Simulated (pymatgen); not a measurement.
# X-ray and neutron powder patterns of CaSi₂

CaSi₂, trigonal, space group R3̄m (No. 166); a = 3.838 Å and c = 15.836 Å (computed by DFT). The two patterns below are simulations from the same structure, for X-rays of 0.6199 Å and neutrons of 1.909 Å (without magnetic scattering). The axis d doesn’t depend on the wavelength, so lines of the same planes stand at the same place.

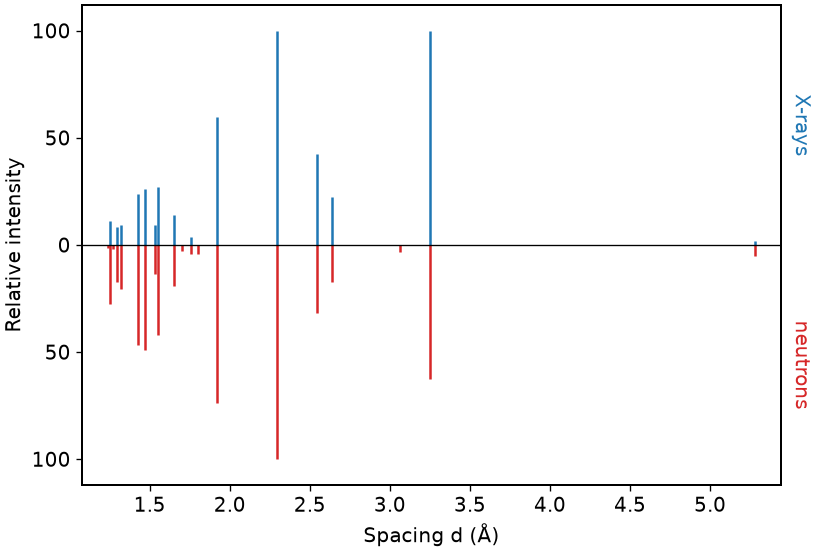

(015), at d = 2.293 Å, is the strongest line with both in the range shown. (101) goes from 100 % with X-rays to 63 % with neutrons. X-rays scatter from electrons, so Ca with 20 of them outweighs Si with 14, and the atoms' scattering falls off towards small d. Neutrons scatter from nuclei, without such a fall-off, and with scattering lengths that have nothing to do with the number of electrons: 4.7 fm for Ca and 4.1 fm for Si. Both patterns are scaled to their strongest line in the range shown, and some weak lines are left out.

Measured cost of the runs behind these results (pymatgen, CaSi2), all on 1 thread of Arm Neoverse V2, shared host:

| run | wall time |
| --- | --- |
| X-ray powder pattern | 1.3 s |
| neutron powder pattern | 1.4 s |
